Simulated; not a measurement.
## Run report: MoH3ClO3F2, molecular dynamics (part 1 of 2)

System: MoH3ClO3F2.
Method: RKS r2SCAN-d3bjatm/def2-SVP.

The geometry comes from this level: PBE0-D4/def2-TZVP. Figures and captions count atoms from 1; the log counts them from 0 in places.

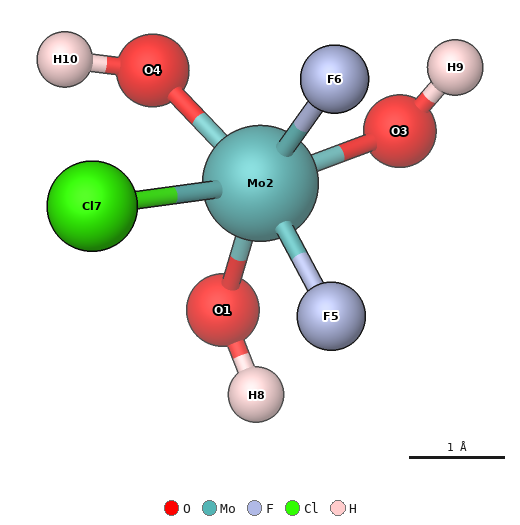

The input geometry (ball-and-stick view, seen at a tilt; atoms are numbered from 1 in the order of the input). Sticks mark near contacts. Bond lengths as drawn: Cl–Mo 2.34 Å, F–Mo 1.86 to 1.87 Å, H–O 0.96 to 0.97 Å and Mo–O 1.84 to 1.85 Å.

Key numbers

```tsv
quantity	value
outcome	finished
mean temperature over the second half	151 K
trajectory	50 steps, 50 fs
ensemble	nve
temperature in the input	300 K
time step	1 fs
potential energy (last step)	−25989.9437 eV
mean-field energy (last step)	−25989.8679 eV
dispersion energy (last step)	−0.0758 eV
SCF solution under orbital rotations (last step)	stable
largest force (length of the vector) (last step)	1.913 eV/Å
dipole moment (last step)	3.19 D
hardware	4 threads of Arm Neoverse V2, 23 GiB of memory available, shared host
wall time	4.2 min (CPU time 16 min)
peak memory	0.52 GiB
```

Notes

So short a trajectory is not equilibrated.

Input
```yaml
crystal:
  periodic: [false, false, false]
  atoms:
    - {symbol: O, position_ang: [-0.701214, -1.519380, -0.524928]}
    - {symbol: Mo, position_ang: [-0.086763, 0.119584, 0.064302]}
    - {symbol: O, position_ang: [1.026102, -0.664307, 1.323341]}
    - {symbol: O, position_ang: [1.224674, 0.189344, -1.225477]}
    - {symbol: F, position_ang: [-1.695593, 0.131850, 1.003407]}
    - {symbol: F, position_ang: [0.322928, 1.652691, 1.054155]}
    - {symbol: Cl, position_ang: [-1.218179, 1.553946, -1.401493]}
    - {symbol: H, position_ang: [-1.482424, -1.940272, -0.148491]}
    - {symbol: H, position_ang: [1.492228, -0.102590, 1.954740]}
    - {symbol: H, position_ang: [1.118241, 0.579135, -2.099547]}
basis:
  gaussian: {orbitals: def2-SVP}
hamiltonian: {xc: {name: r2SCAN}, dispersion: d3bjatm}
md: {timestep: 1 fs, n_steps: 50, ensemble: nve, temperature: 300, initial_velocities: maxwell_boltzmann, seed: 53}
```

Command:
```bash
dft run in.yaml --threads 4 --pin off --events-out ev --progress --plain --max-ram 11315MiB
```

Output
```
Functional definition: r2SCAN
  name "r2SCAN"
  cite "Furness, Kaplan, Ning, Perdew & Sun, J. Phys. Chem. Lett. 11, 8208 (2020) doi:10.1021/acs.jpclett.0c02405"
  cite "Furness, Kaplan, Ning, Perdew & Sun, J. Phys. Chem. Lett. 11, 9248 (2020) doi:10.1021/acs.jpclett.0c03077"
  parent r2scan
  parameter k0 = 0.174
  parameter k1 = 0.065
  parameter a1 = 4.9479
  exchange = r2scan_x(k0 = k0, k1 = k1, a1 = a1)
  correlation = r2scan_c
1397 factors; their error is unknown
mean field evaluation 1: about -25969.8179 eV, gradient 1.1e2 eV
mean field evaluation 2: about -25666.5149 eV, gradient 3.4e2 eV
mean field evaluation 4: about -25986.4236 eV, gradient 4.5e1 eV
mean field evaluation 8: about -25990.0723 eV, gradient 1.8e0 eV
mean field evaluation 16: about -25990.0299 eV, gradient 1.9e-3 eV
mean field -25990.02993035 eV, -955.1159832653 hartree, gradient 2.1e-5 eV, S^2 0.000000; 0 other end points of the search recorded, 0 dependent functions left out
the calculation of the forces begins
reference -25990.02995831 eV, -955.1159842927 hartree; 38, 38 occupied and 96, 96 virtual orbitals, 1397 factors
md step     0: t =     0.00 fs  T =   300.0 K  F+E_penalty+E_count = -25990.10604800 eV  E_kin = 0.310224 eV  conserved = -25989.79582400 eV  (37 SCF iters)
these checks for a lower state are left out or cut short: starts, cluster_reference, orbital_swaps, neighbouring_geometries, increment
1397 factors; their error is unknown
mean field -25990.00472692 eV, -955.1150570563 hartree, gradient 2.5e-5 eV, S^2 0.000000; 0 other end points of the search recorded, 0 dependent functions left out
the calculation of the forces begins
reference -25990.00475485 eV, -955.1150580828 hartree; 38, 38 occupied and 96, 96 virtual orbitals, 1397 factors
md step     1: t =     1.00 fs  T =   278.3 K  F+E_penalty+E_count = -25990.08083815 eV  E_kin = 0.287820 eV  conserved = -25989.79301856 eV  (35 SCF iters, 9 dispersion substeps)
[... from here on the SCF iterations and repeated set-up lines of each step are left out, up to the last step ...]
md step     2: t =     2.00 fs  T =   249.9 K  F+E_penalty+E_count = -25990.04957494 eV  E_kin = 0.258464 eV  conserved = -25989.79111074 eV  (37 SCF iters, 9 dispersion substeps)
md step     3: t =     3.00 fs  T =   239.4 K  F+E_penalty+E_count = -25990.04022119 eV  E_kin = 0.247513 eV  conserved = -25989.79270778 eV  (35 SCF iters, 9 dispersion substeps)
md step     4: t =     4.00 fs  T =   230.2 K  F+E_penalty+E_count = -25990.03242350 eV  E_kin = 0.238084 eV  conserved = -25989.79433995 eV  (37 SCF iters, 9 dispersion substeps)
md step     5: t =     5.00 fs  T =   201.6 K  F+E_penalty+E_count = -25990.00243236 eV  E_kin = 0.208473 eV  conserved = -25989.79395978 eV  (36 SCF iters, 9 dispersion substeps)
md step     6: t =     6.00 fs  T =   161.4 K  F+E_penalty+E_count = -25989.95824446 eV  E_kin = 0.166867 eV  conserved = -25989.79137738 eV  (38 SCF iters, 9 dispersion substeps)
md step     7: t =     7.00 fs  T =   141.3 K  F+E_penalty+E_count = -25989.93711530 eV  E_kin = 0.146144 eV  conserved = -25989.79097106 eV  (38 SCF iters, 9 dispersion substeps)
md step     8: t =     8.00 fs  T =   142.8 K  F+E_penalty+E_count = -25989.94221988 eV  E_kin = 0.147690 eV  conserved = -25989.79453026 eV  (36 SCF iters, 9 dispersion substeps)
md step     9: t =     9.00 fs  T =   127.3 K  F+E_penalty+E_count = -25989.92603583 eV  E_kin = 0.131601 eV  conserved = -25989.79443474 eV  (37 SCF iters, 9 dispersion substeps)
md step    10: t =    10.00 fs  T =    94.2 K  F+E_penalty+E_count = -25989.88842790 eV  E_kin = 0.097402 eV  conserved = -25989.79102636 eV  (38 SCF iters, 9 dispersion substeps)
md step    11: t =    11.00 fs  T =    81.7 K  F+E_penalty+E_count = -25989.87532697 eV  E_kin = 0.084504 eV  conserved = -25989.79082312 eV  (38 SCF iters, 9 dispersion substeps)
md step    12: t =    12.00 fs  T =    95.1 K  F+E_penalty+E_count = -25989.89145992 eV  E_kin = 0.098338 eV  conserved = -25989.79312149 eV  (38 SCF iters, 9 dispersion substeps)
md step    13: t =    13.00 fs  T =   105.7 K  F+E_penalty+E_count = -25989.90363703 eV  E_kin = 0.109323 eV  conserved = -25989.79431447 eV  (37 SCF iters, 9 dispersion substeps)
md step    14: t =    14.00 fs  T =    97.9 K  F+E_penalty+E_count = -25989.89419114 eV  E_kin = 0.101270 eV  conserved = -25989.79292077 eV  (36 SCF iters, 9 dispersion substeps)
md step    15: t =    15.00 fs  T =    92.2 K  F+E_penalty+E_count = -25989.88572659 eV  E_kin = 0.095298 eV  conserved = -25989.79042844 eV  (37 SCF iters, 9 dispersion substeps)
md step    16: t =    16.00 fs  T =   115.4 K  F+E_penalty+E_count = -25989.91164225 eV  E_kin = 0.119326 eV  conserved = -25989.79231641 eV  (37 SCF iters, 9 dispersion substeps)
md step    17: t =    17.00 fs  T =   145.2 K  F+E_penalty+E_count = -25989.94547939 eV  E_kin = 0.150107 eV  conserved = -25989.79537266 eV  (38 SCF iters, 9 dispersion substeps)
md step    18: t =    18.00 fs  T =   147.3 K  F+E_penalty+E_count = -25989.94566592 eV  E_kin = 0.152349 eV  conserved = -25989.79331718 eV  (38 SCF iters, 9 dispersion substeps)
md step    19: t =    19.00 fs  T =   142.0 K  F+E_penalty+E_count = -25989.93770092 eV  E_kin = 0.146867 eV  conserved = -25989.79083372 eV  (39 SCF iters, 9 dispersion substeps)
md step    20: t =    20.00 fs  T =   158.4 K  F+E_penalty+E_count = -25989.95601148 eV  E_kin = 0.163846 eV  conserved = -25989.79216540 eV  (38 SCF iters, 9 dispersion substeps)
md step    21: t =    21.00 fs  T =   182.9 K  F+E_penalty+E_count = -25989.98343145 eV  E_kin = 0.189085 eV  conserved = -25989.79434598 eV  (37 SCF iters, 9 dispersion substeps)
md step    22: t =    22.00 fs  T =   187.3 K  F+E_penalty+E_count = -25989.98819561 eV  E_kin = 0.193702 eV  conserved = -25989.79449385 eV  (38 SCF iters, 9 dispersion substeps)
md step    23: t =    23.00 fs  T =   172.4 K  F+E_penalty+E_count = -25989.97024176 eV  E_kin = 0.178289 eV  conserved = -25989.79195301 eV  (38 SCF iters, 9 dispersion substeps)
md step    24: t =    24.00 fs  T =   170.8 K  F+E_penalty+E_count = -25989.96738234 eV  E_kin = 0.176649 eV  conserved = -25989.79073294 eV  (37 SCF iters, 9 dispersion substeps)
md step    25: t =    25.00 fs  T =   193.2 K  F+E_penalty+E_count = -25989.99399656 eV  E_kin = 0.199745 eV  conserved = -25989.79425127 eV  (37 SCF iters, 9 dispersion substeps)
md step    26: t =    26.00 fs  T =   199.9 K  F+E_penalty+E_count = -25990.00208831 eV  E_kin = 0.206764 eV  conserved = -25989.79532476 eV  (37 SCF iters, 9 dispersion substeps)
md step    27: t =    27.00 fs  T =   176.9 K  F+E_penalty+E_count = -25989.97490600 eV  E_kin = 0.182898 eV  conserved = -25989.79200812 eV  (37 SCF iters, 9 dispersion substeps)
md step    28: t =    28.00 fs  T =   159.8 K  F+E_penalty+E_count = -25989.95610384 eV  E_kin = 0.165217 eV  conserved = -25989.79088663 eV  (37 SCF iters, 9 dispersion substeps)
md step    29: t =    29.00 fs  T =   164.6 K  F+E_penalty+E_count = -25989.96320591 eV  E_kin = 0.170208 eV  conserved = -25989.79299814 eV  (37 SCF iters, 9 dispersion substeps)
md step    30: t =    30.00 fs  T =   167.4 K  F+E_penalty+E_count = -25989.96759938 eV  E_kin = 0.173093 eV  conserved = -25989.79450613 eV  (38 SCF iters, 9 dispersion substeps)
md step    31: t =    31.00 fs  T =   149.0 K  F+E_penalty+E_count = -25989.94754364 eV  E_kin = 0.154068 eV  conserved = -25989.79347528 eV  (35 SCF iters, 9 dispersion substeps)
md step    32: t =    32.00 fs  T =   125.5 K  F+E_penalty+E_count = -25989.92048989 eV  E_kin = 0.129744 eV  conserved = -25989.79074566 eV  (36 SCF iters, 9 dispersion substeps)
md step    33: t =    33.00 fs  T =   128.0 K  F+E_penalty+E_count = -25989.92399435 eV  E_kin = 0.132317 eV  conserved = -25989.79167687 eV  (38 SCF iters, 9 dispersion substeps)
md step    34: t =    34.00 fs  T =   143.5 K  F+E_penalty+E_count = -25989.94362458 eV  E_kin = 0.148422 eV  conserved = -25989.79520248 eV  (39 SCF iters, 9 dispersion substeps)
md step    35: t =    35.00 fs  T =   133.7 K  F+E_penalty+E_count = -25989.93212874 eV  E_kin = 0.138247 eV  conserved = -25989.79388187 eV  (39 SCF iters, 9 dispersion substeps)
md step    36: t =    36.00 fs  T =   111.2 K  F+E_penalty+E_count = -25989.90576091 eV  E_kin = 0.115032 eV  conserved = -25989.79072880 eV  (36 SCF iters, 9 dispersion substeps)
md step    37: t =    37.00 fs  T =   112.6 K  F+E_penalty+E_count = -25989.90782791 eV  E_kin = 0.116388 eV  conserved = -25989.79143989 eV  (36 SCF iters, 9 dispersion substeps)
md step    38: t =    38.00 fs  T =   132.3 K  F+E_penalty+E_count = -25989.93046157 eV  E_kin = 0.136793 eV  conserved = -25989.79366900 eV  (37 SCF iters, 9 dispersion substeps)
md step    39: t =    39.00 fs  T =   141.7 K  F+E_penalty+E_count = -25989.94080935 eV  E_kin = 0.146534 eV  conserved = -25989.79427556 eV  (37 SCF iters, 9 dispersion substeps)
md step    40: t =    40.00 fs  T =   133.0 K  F+E_penalty+E_count = -25989.93006756 eV  E_kin = 0.137542 eV  conserved = -25989.79252605 eV  (38 SCF iters, 9 dispersion substeps)
md step    41: t =    41.00 fs  T =   130.3 K  F+E_penalty+E_count = -25989.92536263 eV  E_kin = 0.134712 eV  conserved = -25989.79065031 eV  (35 SCF iters, 9 dispersion substeps)
md step    42: t =    42.00 fs  T =   152.4 K  F+E_penalty+E_count = -25989.95080144 eV  E_kin = 0.157619 eV  conserved = -25989.79318206 eV  (37 SCF iters, 9 dispersion substeps)
md step    43: t =    43.00 fs  T =   170.7 K  F+E_penalty+E_count = -25989.97189116 eV  E_kin = 0.176550 eV  conserved = -25989.79534129 eV  (37 SCF iters, 9 dispersion substeps)
md step    44: t =    44.00 fs  T =   161.4 K  F+E_penalty+E_count = -25989.95951450 eV  E_kin = 0.166857 eV  conserved = -25989.79265755 eV  (37 SCF iters, 9 dispersion substeps)
md step    45: t =    45.00 fs  T =   151.6 K  F+E_penalty+E_count = -25989.94790270 eV  E_kin = 0.156781 eV  conserved = -25989.79112122 eV  (37 SCF iters, 9 dispersion substeps)
md step    46: t =    46.00 fs  T =   161.2 K  F+E_penalty+E_count = -25989.95946964 eV  E_kin = 0.166724 eV  conserved = -25989.79274554 eV  (37 SCF iters, 9 dispersion substeps)
md step    47: t =    47.00 fs  T =   172.6 K  F+E_penalty+E_count = -25989.97253749 eV  E_kin = 0.178497 eV  conserved = -25989.79404041 eV  (37 SCF iters, 9 dispersion substeps)
md step    48: t =    48.00 fs  T =   167.4 K  F+E_penalty+E_count = -25989.96696825 eV  E_kin = 0.173137 eV  conserved = -25989.79383098 eV  (36 SCF iters, 9 dispersion substeps)
md step    49: t =    49.00 fs  T =   150.7 K  F+E_penalty+E_count = -25989.94772414 eV  E_kin = 0.155819 eV  conserved = -25989.79190501 eV  (37 SCF iters, 9 dispersion substeps)
these checks for a lower state are left out or cut short: starts, cluster_reference, orbital_swaps, neighbouring_geometries, increment
1397 factors; their error is unknown
mean field -25989.86784304 eV, -955.1100266665 hartree, gradient 2.2e-5 eV, S^2 0.000000; 0 other end points of the search recorded, 0 dependent functions left out
the calculation of the forces begins
reference -25989.86787097 eV, -955.1100276928 hartree; 38, 38 occupied and 96, 96 virtual orbitals, 1397 factors
1397 factors; their error is unknown
mean field evaluation 448: about -25989.8678 eV, gradient 7.1e-5 eV
mean field -25989.86784304 eV, -955.1100266665 hartree, gradient 2.5e-5 eV, S^2 0.000000; 1 other end points of the search recorded, 0 dependent functions left out
the calculation of the forces begins
reference -25989.86787097 eV, -955.1100276928 hartree; 38, 38 occupied and 96, 96 virtual orbitals, 1397 factors
md step    50: t =    50.00 fs  T =   147.4 K  F+E_penalty+E_count = -25989.94367713 eV  E_kin = 0.152442 eV  conserved = -25989.79123559 eV  (38 SCF iters, 9 dispersion substeps)
```
